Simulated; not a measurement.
```yaml
crystal:
  lattice:
    - [5.47511, 0.00000, 0.00000]
    - [0.00000, 0.00000, -5.47511]
    - [0.00000, 5.47511, 0.00000]
  atoms:
    - { symbol: Zn, position: [0.75000, 0.75000, 0.25000] }
    - { symbol: Zn, position: [0.25000, 0.75000, 0.75000] }
    - { symbol: Zn, position: [0.25000, 0.25000, 0.25000] }
    - { symbol: Zn, position: [0.75000, 0.25000, 0.75000] }
    - { symbol: S, position: [0.50000, 0.50000, 0.00000] }
    - { symbol: S, position: [0.00000, 0.50000, 0.50000] }
    - { symbol: S, position: [0.00000, 0.00000, 0.00000] }
    - { symbol: S, position: [0.50000, 0.00000, 0.50000] }
```

Space group F-43m; computed pressure about −6 GPa in this cell.

Computed with an electronic-structure code, Kohn-Sham DFT of a periodic cell, LC-wPBE, built-in PAW.

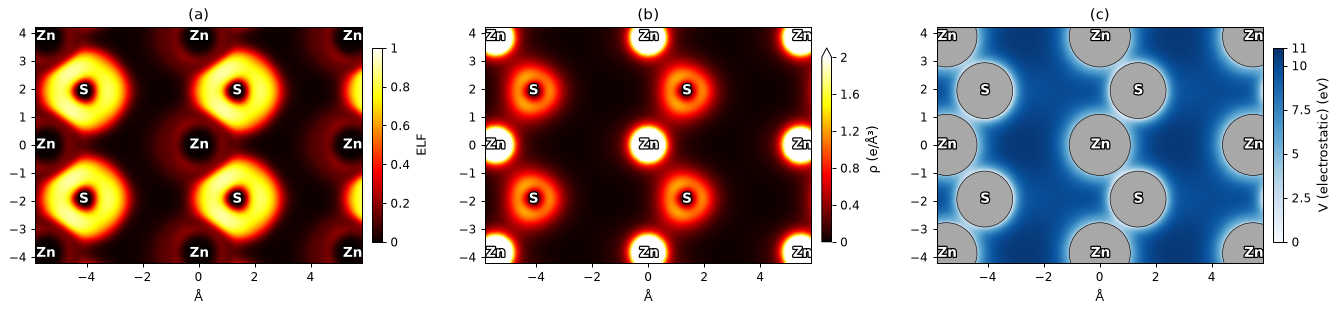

ZnS. (a) ELF; (b) valence electron density; (c) electrostatic potential energy of an electron on the (110) plane of the conventional cell. Grey discs cover the atomic cores in the potential map.

In a PAW calculation such maps are meaningful between the atoms, not at the nuclei.

> What do the fields say about this system?

Atoms in the plane: Zn and S.
Zn–S (2.37 Å): ρ is about 0.49 e/Å³ halfway; the ELF peaks at about 0.90 in the valence shell of S, 0.8 Å from its nucleus, and is about 0.60 at the midpoint.
Between the atoms the lowest density in this plane is 0.01 e/Å³.
Outside the cores the potential energy rises away from the atoms and is highest about 2.4 Å from the nearest atoms; its zero is arbitrary.

The LC-wPBE single point behind this (2 atoms in its input) took 17 s of wall time on 2 threads of Arm Neoverse V1, with a peak memory of 0.97 GiB. Launch command: `dft run input.yaml --threads 2 --pin off --max-ram 5632MiB --backend cpu --events-out ev --progress --plain --runs-dir out`. The host was shared, and the program was a development build.
